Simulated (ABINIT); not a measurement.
# Selenium (P3_121, 3 atoms a cell): G0W0 with and without spin-orbit coupling

Wanted: the effect of spin-orbit coupling on the quasiparticle gap of Selenium (P3_121, 3 atoms a cell).

Calculated with ABINIT 10.8.3; PBE and many-body steps on it, plane waves.

**Experimental background.**

- Gap 1.68 eV: quasiparticle gap from dI/dV; STS; 78 K; film (ultrathin trigonal Se film on Te film) (“Selenium / Tellurium Two-Dimensional Structures: from Isovalent Se Dopants in Te to Atomically Thin Se Films”, 2023, arxiv:2307.02723).

- Gap 1.95 ± 0.04 eV: optical gap from Tauc plot, consistent with EQE derivative; UV-vis absorption; film (evaporated film annealed at 200 C for 2 min) (“Ultrathin high band gap solar cells with improved efficiencies from the world’s oldest photovoltaic material”, 2017, pmc:5613033).

Most raw output is cut from this account.

## 1. The structure

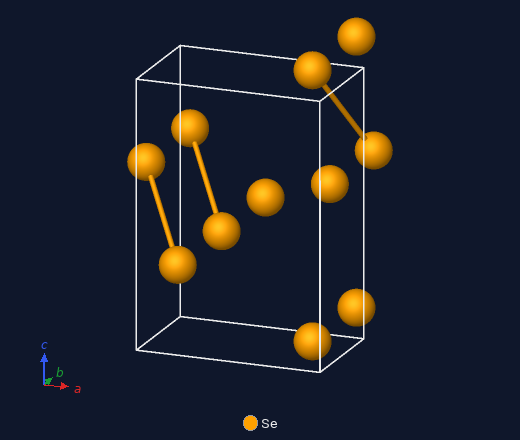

The starting structure, seen slightly off an axis (selenium orange). 1×2×1 cells are drawn. Bonds to atoms that aren't drawn are left out. Some periodic images of atoms are drawn too.

Structure file:

```cif
data_structure
_symmetry_space_group_name_H-M 'P3_121'
_symmetry_Int_Tables_number 152
_cell_length_a 4.3662
_cell_length_b 4.3662
_cell_length_c 4.9536
_cell_angle_alpha 90.000
_cell_angle_beta 90.000
_cell_angle_gamma 120.000
_cell_volume 81.78
loop_
_atom_site_label
_atom_site_type_symbol
_atom_site_symmetry_multiplicity
_atom_site_Wyckoff_symbol
_atom_site_fract_x
_atom_site_fract_y
_atom_site_fract_z
_atom_site_occupancy
Se1 Se 3 a 0.22540 0.00000 0.33333 1
```

The cell and positions come from the Crystallography Open Database and are kept as given unless a step says otherwise.

## 2. Empty states on the mesh, 3×3×2 mesh, 100 bands

This step: ABINIT 10.8.3; DFT, PBE, plane waves, norm-conserving pseudopotentials.

The sums over transitions need many empty states on a uniform mesh; this step solves for them.

File run.abi:

```
acell 3*1.0 Angstrom
rprim 
  4.366199999998 0.000000000000 0.000000000000
  -2.183099999999 3.781240118002 0.000000000000
  0.000000000000 0.000000000000 4.953600000000
ntypat 1
znucl 34
natom 3
typat 1 1 1
xred 
  0.225400000000 0.000000000000 0.333333333333
  0.000000000000 0.225400000000 0.666666666667
  0.774600000000 0.774600000000 -0.000000000000
pp_dirpath "pseudos"
pseudos "Se.upf"
ecut 48
ngkpt 3 3 2
nshiftk 1
shiftk 0 0 0
kptopt 1
chksymbreak 0
iscf -2
irdden 1
istwfk *1
nband 100
nbdbuf 8
tolwfr 1e-09
nstep 60
prtvol 0
indata_prefix "in"
outdata_prefix "out"
tmpdata_prefix "tmp"
```

The run is started by

```
$ OMP_NUM_THREADS=1 mpirun -n 4 abinit run.abi > log
```

Elapsed: 37 s, on 4 MPI ranks of Arm Neoverse V2, shared host; peak memory 0.4 GiB; 2.5 min of CPU time.

Numbers from this step:

```yaml
gap: 1.261 eV
k_of_the_valence_top: 0.3333, 0.3333, 0.5
k_of_the_conduction_bottom: 0.3333, 0.3333, 0.5
least_direct_gap: 1.261 eV
k_points_computed: 6
lowest_point_of_the_top_converged_band_above_the_valence_top: 37.47 eV
```

On this mesh the gap is 1.261 eV.

The density comes from a self-consistent run that is not shown.

## 3. Screening, 3×3×2 mesh, 92 bands, screening to 98 eV

The RPA dielectric matrix is built and inverted for each q.

This step: RPA screening on PBE, plane waves, norm-conserving pseudopotentials.

run.abi, as its differences from that of step 2:

```diff
@@ -21,10 +21,11 @@
 chksymbreak 0
-iscf -2
-irdden 1
 istwfk *1
-nband 100
-nbdbuf 8
-tolwfr 1e-09
-nstep 60
-prtvol 0
+occopt 1
+irdwfk 1
+optdriver 3
+nband 92
+ecuteps 3.6
+inclvkb 0
+awtr 1
+symchi 1
 indata_prefix "in"
```

Wall time 25 s (4 MPI ranks); peak memory 1.5 GiB; 99 s of CPU time.

Numbers from this step:

| Quantity | Value |
| --- | --- |
| ε∞ with local fields, on this mesh, along the program's q direction | 19.34 |
| the same without local fields | 22.10 |
| plasma frequency | 34.84 eV |
| plane waves in the screening matrix | 175 |

Local fields lower ε∞ by 12 %. On a Γ-centred mesh this coarse the value itself is usually too large, while a short band sum pulls it down.

## 4. Scalar-relativistic

The self-energy is evaluated for the states that the input lists, and the levels follow from it, in one-shot runs by the linearised quasiparticle equation.

This step: G0W0 on PBE, plane waves, norm-conserving pseudopotentials.

run.abi, as its differences from that of step 3:

```diff
@@ -24,8 +24,17 @@
 irdwfk 1
-optdriver 3
+optdriver 4
 nband 92
+gwcalctyp 0
+ecutsigx 48
+symsigma 1
+nkptgw 2
+kptgw 
+  0.3333333333 0.3333333333 0.5000000000
+  0.0000000000 0.0000000000 0.0000000000
+bdgw 
+  35 39
+  34 38
 ecuteps 3.6
-inclvkb 0
-awtr 1
-symchi 1
+irdscr 1
+ppmodel 1
 indata_prefix "in"
```

Run time: 5.7 s. Hardware: 4 MPI ranks; peak memory 1.1 GiB.

This step gave:

| Property | Result |
| --- | --- |
| G0W0 gap on the points computed | 1.884 eV |
| starting gap on the mesh | 1.261 eV |
| k of the valence top | 0.3333, 0.3333, 0.5 |
| k of the conduction bottom | 0.3333, 0.3333, 0.5 |
| Z at the valence top | 0.789 |
| Z at the conduction bottom | 0.793 |
| least direct G0W0 gap on the computed points | 1.884 eV |

The gap on the mesh goes from 1.26 eV to 1.88 eV, a correction of +0.62 eV.

## 5. Empty states on the mesh, 3×3×2 mesh, 202 bands

This step: DFT, PBE with spin-orbit coupling, plane waves, norm-conserving pseudopotentials.

run.abi, as its differences from that of step 4:

```diff
@@ -16,2 +16,3 @@
 ecut 48
+nspinor 2
 ngkpt 3 3 2
@@ -21,20 +22,10 @@
 chksymbreak 0
+iscf -2
+irdden 1
 istwfk *1
-occopt 1
-irdwfk 1
-optdriver 4
-nband 92
-gwcalctyp 0
-ecutsigx 48
-symsigma 1
-nkptgw 2
-kptgw 
-  0.3333333333 0.3333333333 0.5000000000
-  0.0000000000 0.0000000000 0.0000000000
-bdgw 
-  35 39
-  34 38
-ecuteps 3.6
-irdscr 1
-ppmodel 1
+nband 202
+nbdbuf 18
+tolwfr 1e-09
+nstep 60
+prtvol 0
 indata_prefix "in"
```

Wall time 4 min (4 MPI ranks); peak memory 0.67 GiB.

Numbers from this step:

```
gap                                                           : 1.137 eV
k of the valence top                                          : 0.3333, 0.3333, 0.5
k of the conduction bottom                                    : 0.3333, 0.3333, 0.5
least direct gap                                              : 1.137 eV
k points computed                                             : 6
lowest point of the top converged band, above the valence top : 37.35 eV
```

On this mesh the gap is 1.137 eV.

The density comes from a self-consistent run that is not shown, made with spin-orbit coupling and fully relativistic files.

## 6. Screening, 3×3×2 mesh, 184 bands, screening to 98 eV

This step: RPA screening on PBE with spin-orbit coupling, plane waves, norm-conserving pseudopotentials.

run.abi, as its differences from that of step 5:

```diff
@@ -22,10 +22,11 @@
 chksymbreak 0
-iscf -2
-irdden 1
 istwfk *1
-nband 202
-nbdbuf 18
-tolwfr 1e-09
-nstep 60
-prtvol 0
+occopt 1
+irdwfk 1
+optdriver 3
+nband 184
+ecuteps 3.6
+inclvkb 0
+awtr 1
+symchi 1
 indata_prefix "in"
```

Run time: 4.3 min. Hardware: 4 MPI ranks; peak memory 5.1 GiB.

Numbers from this step:

```
ε∞ with local fields, on this mesh, along the program's q direction : 19.96
the same without local fields                                       : 22.75
plasma frequency                                                    : 34.84 eV
plane waves in the screening matrix                                 : 175
```

## 7. With spin-orbit coupling

This step: G0W0 on PBE with spin-orbit coupling, plane waves, norm-conserving pseudopotentials.

run.abi, as its differences from that of step 6:

```diff
@@ -25,8 +25,17 @@
 irdwfk 1
-optdriver 3
+optdriver 4
 nband 184
+gwcalctyp 0
+ecutsigx 48
+symsigma 0
+nkptgw 2
+kptgw 
+  0.3333333333 0.3333333333 0.5000000000
+  0.0000000000 0.0000000000 0.0000000000
+bdgw 
+  69 75
+  69 76
 ecuteps 3.6
-inclvkb 0
-awtr 1
-symchi 1
+irdscr 1
+ppmodel 1
 indata_prefix "in"
```

Elapsed: 71 s, on 4 MPI ranks; peak memory 3 GiB.

Numbers from this step:

```
G0W0 gap on the points computed              : 1.752 eV
starting gap on the mesh                     : 1.137 eV
k of the valence top                         : 0.3333, 0.3333, 0.5
k of the conduction bottom                   : 0.3333, 0.3333, 0.5
Z at the valence top                         : 0.789
Z at the conduction bottom                   : 0.793
least direct G0W0 gap on the computed points : 1.752 eV
```

Against G0W0 in ABINIT (3×3×2 mesh, 92 bands, screening to 98 eV, Godby-Needs plasmon pole), the gap moves by −0.132 eV.

## 8. Side by side

Times are wall times on 4 MPI ranks of Arm Neoverse V2, shared host, good to a factor of about two. A run's time includes the screening step that it read.

| run | mesh | bands | screening cutoff (eV) | DFT gap (eV) | gap on the mesh (eV) | direct (eV) | ε∞ used | time |
| --- | --- | --- | --- | --- | --- | --- | --- | --- |
| scalar-relativistic | 3×3×2 | 92 | 98 | 1.261 | 1.884 | 1.884 | 19.34 | 30 s |
| with spin-orbit coupling | 3×3×2 | 184 | 98 | 1.137 | 1.752 | 1.752 | 19.96 | 5.5 min |

## 9. Summary of results

* scalar-relativistic: 1.884 eV
* with spin-orbit coupling: 1.752 eV
* known limits: not at the basis limit; screening head approximate; no spin-orbit coupling in some runs; coarse k mesh

With spin-orbit coupling: −0.132 eV against scalar-relativistic, −0.124 eV of it in the start. Against experiment, by with spin-orbit coupling: the gap of 1.75 eV lies +0.07 eV from the measured 1.68 eV (electronic, 78 K, 2023); the gap of 1.75 eV lies −0.20 eV from the measured 1.95 ± 0.04 eV (optical, 2017). An exciton line or allowed optical edge lies below the quasiparticle gap by the binding energy; a forbidden edge can push the onset above it. These are gaps on the mesh, at modest bands and cutoff. The calculation has static nuclei and no excitons; a measured gap holds zero-point and thermal motion, which mostly lowers it. Bands and cutoff are finite, so the gap is not at the basis limit. The miss can reach some tenths of an eV and take either sign; the mesh is an error of its own. In the G0W0 runs levels were corrected at 2 k points alone, so a gap called «on the mesh» is the least over those, and an edge elsewhere would be missed. The 3×3×2 mesh is coarse for this cell, which bears on the long-range parts of exchange and screening. The long-wavelength limit of the screening leaves out the non-local commutator, which shifts ε∞.

[Paths, hosts, dates, memory and timing lines, banners, echoed tables and standing remarks are left out of the program output.]

[Logs are printed without paths, hosts, clocks, repeated set-up lines and the standing remarks that a program may print on its own settings, such as how far it seeks lower states.]

[Runs of the session that timed out or met a known fault of the program may be left out.]

[Hosts, paths, dates, database ids (printed as entryN), source tags and the programs' standing remarks are cut or masked in the printed files.]

[G0W0 gaps are taken among the corrected bands and points alone; a level outside them can change the order at an edge.]

[Where the unnamed code stands beside ABINIT at settings called matched, ABINIT's density can come from a denser mesh and the files from another edition; pairs whose starting gaps differed by over 0.03 eV were left out, so agreement reads better than it is.]
